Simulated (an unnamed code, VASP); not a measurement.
# Cross-check of Ta3N5 between VASP and the unnamed code

One calculation is typed for both programs; each brings its own data sets and cutoff. How far apart do they land?

Method: plane waves, with VASP 6.6.1 beside it; single point at HSE06, in the unnamed code.

## 1. Set-up

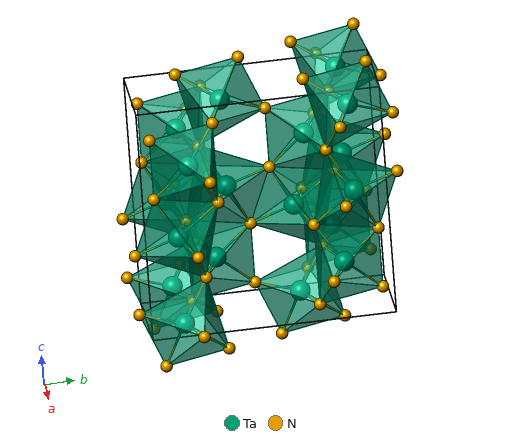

Start, viewed slightly off an axis; tantalum teal, nitrogen orange. This picture shows the conventional cell, with its axes. Some periodic images of atoms are drawn too.

Coordinates:

```cif
data_structure
_symmetry_space_group_name_H-M 'P 1'
_symmetry_Int_Tables_number 1
_cell_length_a 5.4631
_cell_length_b 5.4631
_cell_length_c 10.2624
_cell_angle_alpha 90.000
_cell_angle_beta 90.000
_cell_angle_gamma 138.330
_cell_volume 203.63
loop_
_atom_site_label
_atom_site_type_symbol
_atom_site_fract_x
_atom_site_fract_y
_atom_site_fract_z
_atom_site_occupancy
Ta1 Ta 0.80290 0.19710 0.25000 1
Ta2 Ta 0.19710 0.80290 0.75000 1
Ta3 Ta 0.86545 0.13455 0.55906 1
Ta4 Ta 0.13455 0.86545 0.05906 1
Ta5 Ta 0.13455 0.86545 0.44094 1
Ta6 Ta 0.86545 0.13455 0.94094 1
N7 N 0.23678 0.76322 0.25000 1
N8 N 0.76322 0.23678 0.75000 1
N9 N 0.95299 0.04701 0.11949 1
N10 N 0.04701 0.95299 0.61949 1
N11 N 0.04701 0.95299 0.88051 1
N12 N 0.95299 0.04701 0.38051 1
N13 N 0.69138 0.30862 0.07378 1
N14 N 0.30862 0.69138 0.57378 1
N15 N 0.30862 0.69138 0.92622 1
N16 N 0.69138 0.30862 0.42622 1
```

## 2. The unnamed code: single point, HSE06

The unnamed code runs on its default PAW (the set named soft_2) files.

With cell and atoms fixed, the geometry can't cause a difference; cores, projectors, grids and the points listed under the comparison can.

File input.yaml:

```yaml
crystal:
  lattice:
    - [1.9431, -5.1059, 0.0]
    - [1.9431, 5.1059, 0.0]
    - [0.0, 0.0, 10.2624]
  atoms:
    - { symbol: Ta, position: [0.8029, 0.1971, 0.25] }
    - { symbol: Ta, position: [0.1971, 0.8029, 0.75] }
    - { symbol: Ta, position: [0.86545, 0.13455, 0.55906] }
    - { symbol: Ta, position: [0.13455, 0.86545, 0.05906] }
    - { symbol: Ta, position: [0.13455, 0.86545, 0.44094] }
    - { symbol: Ta, position: [0.86545, 0.13455, 0.94094] }
    - { symbol: "N", position: [0.23678, 0.76322, 0.25] }
    - { symbol: "N", position: [0.76322, 0.23678, 0.75] }
    - { symbol: "N", position: [0.95299, 0.04701, 0.11949] }
    - { symbol: "N", position: [0.04701, 0.95299, 0.61949] }
    - { symbol: "N", position: [0.04701, 0.95299, 0.88051] }
    - { symbol: "N", position: [0.95299, 0.04701, 0.38051] }
    - { symbol: "N", position: [0.69138, 0.30862, 0.07378] }
    - { symbol: "N", position: [0.30862, 0.69138, 0.57378] }
    - { symbol: "N", position: [0.30862, 0.69138, 0.92622] }
    - { symbol: "N", position: [0.69138, 0.30862, 0.42622] }
hamiltonian:
  xc: { exchange: pbe, correlation: pbe, exx: { coeff: 0.25, omega: 0.2 } }
  pseudopotentials: { kind: paw }
kpoints:
  mp_grid: { grid: [4, 4, 1] }
scf:
  occupations: { method: gaussian, width: 0.01 }
  n_extra_bands: 8
output:
  forces: true
  stress: true
  eigenvalues: true
```

Started as:

```console
$ dft run input.yaml --threads 4 --pin off --max-ram 9216MiB --backend cpu --events-out ev --progress --plain --runs-dir out
```

Numbers of over 12 decimals in the logs are rounded to 6 here.

What it wrote:

```text
Warning: output.stress: scf.convergence.dr2_threshold = 1e-7 eV (the SCF's general default) is looser than the 1.6e-9 eV advised for a printed stress (1e-10 eV for each atom of the cell: 16). What an SCF threshold leaves in a stress goes as its square root, and in the free energy as the threshold itself, and one threshold admits the most on a small cell: [figures from the program's tests cut] Set scf.convergence.dr2_threshold to 1.6e-9 eV or tighter. The threshold is an SCF's pass mark: one that does not reach it within its budget of iterations ends unconverged, or closes short of it on a stop that the run arms, and scf.convergence.dr2_threshold's page says what that costs each kind of run
Warning: output.stress: scf.exx.energy_threshold = 1e-6 eV is looser than the 1.6e-7 eV advised for a stress under a hybrid functional (1e-8 eV for each atom of the cell: 16). Every SCF of the exchange loop can meet its threshold on dr2 while the loop round them stops early: no threshold on dr2 bounds what that leaves in the stress. Set scf.exx.energy_threshold to 1.6e-7 eV or tighter. The threshold is the loop's pass mark: a loop that does not reach it within its budget of cycles ends unconverged, and scf.exx.energy_threshold's page has the law
scf.n_extra_bands = 8 over 64 filled bands (N_el = 128.0): the run solves 72 bands
exact exchange: scf.exx.singularity resolves to wigner_seitz, which cuts the screened interaction at the faces of the exchange supercell's Wigner-Seitz cell, so that each pair interacts once, at the shortest of its separations (the periodic images that this leaves out come, for a point-like exchange hole, to about 0.003 eV on a filled level). The cut falls within the interaction's reach, and what an exchange supercel [...]
Engine: dft, aarch64-unknown-linux-gnu
Pseudopotentials: kind: paw
Pseudopotential: Ta, paw, valence charge 13, recommended cutoff 420 eV (normal), Ta.paw
Pseudopotential: N, paw, valence charge 5, recommended cutoff 420 eV (normal), N.paw
Functional definition: unnamed
  parameter a_1 = 0.25
  parameter omega_1 = 0.2/angstrom
  exchange = pbe_x + (-a_1)*pbe_x_sr(omega_1) + a_1*exact_x_sr(omega_1)
  correlation = pbe_c
Crystal: 16 atoms, lattice volume = 203.632 Å³
Basis set: ecut = 420 eV, 3985 PW (Γ), exchange–correlation on 80×80×144 points (8 copies of the dense FFT grid, shifted against one another)
Bands: 72, of which v1, the nominal top of the filled ones, is band 64 counted from 1 (63 counted from 0)
Symmetry: 8 space group operations
Space group: Cmcm (ITA 63), of the structure as read, at distance tolerance 5.9e-5 Å
k-points: 7 of 16
Non-local potential: Ta, projectors of the file, l = 0: 3, l = 1: 2, l = 2: 2, l = 3: 1
Non-local potential: N, projectors of the file, l = 0: 2, l = 1: 2, l = 2: 1
PAW form: soft (Blöchl's): semilocal exchange-correlation on the pseudo side does not see the compensation charge
PAW frozen core: Ta, regenerated for the run's functional, and the local potential with it (the file was generated under x = pbe(κ = 0.804, μ = 0.219515), c = pbe(β = 0.066725))
PAW frozen core: N, regenerated for the run's functional, and the local potential with it (the file was generated under x = pbe(κ = 0.804, μ = 0.219515), c = pbe(β = 0.066725))
PAW one-centre angular grid: Ta, 590 points (default); XC on 64 Gauss nodes
PAW one-centre angular grid: N, 110 points (default); XC on 64 Gauss nodes
Initial density: superposition of atomic densities (neutral atoms: chi_scale 0, normalization atom), corrected by the library's trained network
Initial wavefunctions: pseudopotential atomic-orbital guess
Functional: x = pbe(κ = 0.804, μ = 0.219515), c = pbe(β = 0.066725), warm-up for x = pbe(κ = 0.804, μ = 0.219515) + 0.25 (exact − pbe) at short range (hse, ω = 0.2 Å⁻¹), c = pbe(β = 0.066725)
SCF iter   1: F=—  HF=-63450.000431 eV  |F-HF|=—  |Δ(HF+E_count)|=         —  Δρ=1.16e-2  dr2=3.29e-1  ethr=1.77e-3  ⟨swp⟩=5.3  Hψ=2121  notcnv=0
preconditioner: auto → none  [insulator: Δε(μ)=1.438 eV  Ē_g=8.717 eV  σ=0.010 eV  W_gap=1.00  n_scr=56 (ndim 8)  ℏωp=23.3 eV  f_vac=0.062  D(μ)=0.00/eV (n_scr^D=0)]
SCF iter   2: F=—  HF=-63449.983602 eV  |F-HF|=—  |Δ(HF+E_count)|=   1.68e-2  Δρ=1.10e-2  dr2=2.71e-1  ethr=2.57e-4  ⟨swp⟩=5.9  Hψ=1606  notcnv=0  defer=2
iter 3 solved again at ethr=5.75e-6 eV; its pass at ethr=2.12e-4 eV (dr2=7.36e-3 eV) is discarded
SCF iter   3: F=—  HF=-63449.927708 eV  |F-HF|=—  |Δ(HF+E_count)|=   5.59e-2  Δρ=2.52e-3  dr2=7.92e-3  ethr=5.75e-6  ⟨swp⟩=6.7  Hψ=2694  notcnv=0  defer=4
SCF iter   4: F=—  HF=-63449.928697 eV  |F-HF|=—  |Δ(HF+E_count)|=   9.89e-4  Δρ=1.65e-3  dr2=5.57e-3  ethr=5.75e-6  ⟨swp⟩=5.9  Hψ=1514  notcnv=0  defer=2
SCF iter   5: F=-63449.928196 eV  HF=-63449.928078 eV  |F-HF|=1.19e-4  |Δ(HF+E_count)|=   6.19e-4  Δρ=4.23e-4  dr2=1.19e-4  ethr=4.35e-6  ⟨swp⟩=4.1  Hψ=1263  notcnv=0
SCF 1 stopped early in 5 iterations: F = -63449.928196 eV  dr2 = 1.19e-4
  greatest PAW one-centre occupation: 0.998 electrons in one spin orbital (limit 2), on the Ta atom at site 4 (counted from 0), in its partial waves of l = 0
Initial density: handed on by an earlier stage of this run
Initial wavefunctions: those handed on with the density
[...]
SCF iter   4: F=—  HF=-63453.004881 eV  |F-HF|=—  |Δ(HF+E_count)|=   7.90e-3  Δρ=1.06e-3  dr2=1.29e-3  ethr=9.32e-7  ⟨swp⟩=5.0  Hψ=1896  notcnv=0
[...]
SCF iter   7: F=-63453.007941 eV  HF=-63453.007946 eV  |F-HF|=5.04e-6  |Δ(HF+E_count)|=   4.79e-5  Δρ=6.76e-5  dr2=1.97e-5  ethr=1.32e-7  ⟨swp⟩=3.1  Hψ=1174  notcnv=0
SCF 2 stopped early in 7 iterations: F = -63453.007941 eV  dr2 = 1.97e-5
  Residual-converged pass: ⟨swp⟩=5.0  Hψ=1905  notcnv=0  max |occ|·‖R‖ = 6.0e-6 eV (tolerance 6.7e-6 eV)  dr2=1.86e-5  dr2_onsite=2.74e-7  max |Δocc| = 0.0e0
  greatest PAW one-centre occupation: 0.997 electrons in one spin orbital (limit 2), on the Ta atom at site 5 (counted from 0), in its partial waves of l = 0
hybrid outer 1: dexx = +9.116e-2 eV, tail = 1.39e-4 eV
Exchange kernel: α = 0.2500, screened, ω = 0.2000 Å⁻¹, Wigner–Seitz truncation, v(0) = 1065.6230 eV·Å³, q-mesh 4×4×1, nearest image of the exchange supercell L = 10.26 Å, pair-density grid 27×27×50, without the augmentation charges, whose exchange is taken in its separable form by FFT convolution over the k-point mesh (sized by the pseudopotential files, 25×40×72 at the most), smooth part of the exact exchange by density-matrix convolution
Frozen-core exchange: fock
SCF iter   1: F=—  HF=-63453.006931 eV  |F-HF|=—  |Δ(HF+E_count)|=         —  Δρ=1.36e-4  dr2=4.26e-5  ethr=5.43e-7  ⟨swp⟩=5.3  Hψ=1287  notcnv=0
preconditioner: auto → none  [insulator: Δε(μ)=2.262 eV  Ē_g=10.312 eV  σ=0.010 eV  W_gap=1.00  n_scr=56 (ndim 8)  ℏωp=23.3 eV  f_vac=0.063  D(μ)=0.00/eV (n_scr^D=0)]
SCF iter   2: F=—  HF=-63453.006919 eV  |F-HF|=—  |Δ(HF+E_count)|=   1.19e-5  Δρ=4.07e-5  dr2=3.13e-6  ethr=3.26e-8  ⟨swp⟩=3.4  Hψ=1213  notcnv=0
SCF iter   3: F=—  HF=-63453.006918 eV  |F-HF|=—  |Δ(HF+E_count)|=   4.92e-7  Δρ=1.39e-5  dr2=1.26e-6  ethr=1.82e-9  ⟨swp⟩=4.0  Hψ=1295  notcnv=0
SCF iter   4: F=—  HF=-63453.006931 eV  |F-HF|=—  |Δ(HF+E_count)|=   1.20e-5  Δρ=2.47e-5  dr2=1.27e-6  ethr=2.07e-10  ⟨swp⟩=5.6  Hψ=1856  notcnv=0
SCF iter   5: F=—  HF=-63453.006930 eV  |F-HF|=—  |Δ(HF+E_count)|=   3.60e-7  Δρ=3.74e-6  dr2=2.02e-7  ethr=2.07e-10  ⟨swp⟩=4.1  Hψ=1401  notcnv=0
SCF iter   6: F=—  HF=-63453.006931 eV  |F-HF|=—  |Δ(HF+E_count)|=   9.63e-7  Δρ=7.10e-6  dr2=1.07e-7  ethr=1.33e-11  ⟨swp⟩=5.7  Hψ=1797  notcnv=0
SCF iter   7: F=—  HF=-63453.006931 eV  |F-HF|=—  |Δ(HF+E_count)|=   2.81e-8  Δρ=1.05e-6  dr2=2.05e-8  ethr=1.33e-11  ⟨swp⟩=4.9  Hψ=1433  notcnv=0
SCF iter   8: F=—  HF=-63453.006931 eV  |F-HF|=—  |Δ(HF+E_count)|=   8.58e-8  Δρ=1.56e-6  dr2=4.27e-9  ethr=3.45e-12 (applied; sched 1.61e-12)  ⟨swp⟩=5.6  Hψ=1719  notcnv=0
SCF iter   9: F=-63453.006931 eV  HF=-63453.006931 eV  |F-HF|=1.38e-10  |Δ(HF+E_count)|=  8.44e-10  Δρ=2.34e-7  dr2=2.25e-9  ethr=2.30e-12 (applied; sched 1.61e-12)  ⟨swp⟩=3.0  Hψ=1180  notcnv=0
SCF 3 converged in 9 iterations: F = -63453.006931 eV  dr2 = 2.25e-9
  Residual-converged pass: ⟨swp⟩=3.0  Hψ=1118  notcnv=0  max |occ|·‖R‖ = 1.2e-6 eV (tolerance 1.3e-6 eV)  dr2=2.25e-9  dr2_onsite=3.38e-12  max |Δocc| = 0.0e0
hybrid outer 2: dexx = +1.832e-5 eV, tail = 4.23e-8 eV, Δε = 1.84e-3 eV (about 2.97e-5 eV left of the loop's levels), ΔF = 1.06e-2 eV/Å (tail 7.21e-4)
hybrid SCF converged: 2 outer / 16 inner (+5 warm-up), last move |dexx| = 1.83e-5 eV, tail = 4.23e-8 eV
Stability not checked: this state was not tested for a lower state beside it, because the functional holds exact exchange (a hybrid, or Hartree-Fock), whose exchange loop this test does not read (fock_operator; see scf.lower_state_search)
Free energy (F): -63453.006932 eV
Frozen-core exchange: fock
Harris-Foulkes:  -63453.006932 eV  (|F-HF|=1.38e-10)
Internal energy: -63453.006932 eV  (E = F + TS)
E sigma→0 (E₀):  -63453.006932 eV
Fermi energy:    12.456965 eV
--- Per-component energies (eV) ---
  E_band       = -1237.025128
  E_kinetic    = 3488.637716
  E_local      = -7426.030961  (includes V_loc(G=0)·N_el)
  E_nonlocal   = 545.390171
  E_hartree    = 2624.562658
  E_xc         = -1526.547997
  E_vxc        = -1578.452089  (∫ρ·V_xc dr)
  E_exx        = -354.043490  (= α·E_x^exact, valence–valence)
  E_paw        = -51681.199486  (= ΣΔE_a)
  E_vpaw       = -807.609006  (= ΣTr[D̂ρ^β])
  E_aug_tail   = 0.001773  (compensation charges beyond the density's cutoff)
  E_ewald      = -9103.438537
  E_core_change = -20.338778  (= ΣΔE_core)
  E_smearing   = -0.000000  (= −TS)
  E_closure    = -0.000001  (closes the sum)
  Σ components = -63453.006932   (vs F -63453.006932, Δ=0.00e0)
--- Forces (eV/Å), atoms counted from 1 ---
  atom   1  Ta    -0.00000000    -0.11180521    -0.00000000
  atom   2  Ta     0.00000000     0.11180521     0.00000000
  atom   3  Ta     0.00000000    -0.37793806     0.16732464
  atom   4  Ta    -0.00000000     0.37793806     0.16732464
  atom   5  Ta    -0.00000000     0.37793806    -0.16732464
  atom   6  Ta     0.00000000    -0.37793806    -0.16732464
  atom   7  N     -0.00000000    -0.08619489     0.00000000
  atom   8  N      0.00000000     0.08619489    -0.00000000
  atom   9  N     -0.00000000    -0.10581963    -0.35796836
  atom  10  N      0.00000000     0.10581963    -0.35796836
  atom  11  N      0.00000000     0.10581963     0.35796836
  atom  12  N     -0.00000000    -0.10581963     0.35796836
  atom  13  N     -0.00000000    -0.16441171    -0.00826503
  atom  14  N      0.00000000     0.16441171    -0.00826503
  atom  15  N      0.00000000     0.16441171     0.00826503
  atom  16  N     -0.00000000    -0.16441171     0.00826503
  max |Σ_I F_I| component: 1.11e-16 eV/Å
--- Stress (GPa, compression-positive) ---
       -0.585851      -0.000000      -0.000000
       -0.000000      -0.976244      -0.000000
       -0.000000      -0.000000       0.038497
  P = ⅓ Tr σ = -0.5079 GPa (-5.079 kbar)
--- Band table (eV; the first three rows and the last of 7) ---
  k-point 0: bands = [... 60 lower, 10.4402, 10.7464, 10.9552, 11.3268, 13.8387, 14.1337, 14.5713, 14.9662, ... 4 higher]
  k-point 1: bands = [... 60 lower, 10.3367, 10.5532, 10.6623, 11.2080, 14.3740, 14.9987, 15.1498, 15.3761, ... 4 higher]
  k-point 2: bands = [... 60 lower, 10.1768, 10.2580, 10.7126, 10.9129, 14.1567, 14.1989, 15.1193, 15.4436, ... 4 higher]
  k-point 6: bands = [... 60 lower, 10.2625, 10.3033, 10.4280, 10.9844, 13.5871, 14.2677, 14.7684, 15.4787, ... 4 higher]
```

It took 51 s on 4 threads of Arm Neoverse V2, shared host; peak memory 2.1 GiB.

The run ends at a pressure of -0.51 GPa, with forces up to 0.41 eV/Å.

(Part 1 of 2 ends here.)

[Lines on the potential files, build, host, timing and source positions are cut from VASP's logs without a mark.]

[Logs are printed without paths, hosts, clocks, repeated set-up lines and the standing remarks that a program may print on its own settings, such as how far it seeks lower states.]

[Hosts, paths, dates, database ids (printed as entryN), source tags and the programs' standing remarks are cut or masked in the printed files.]
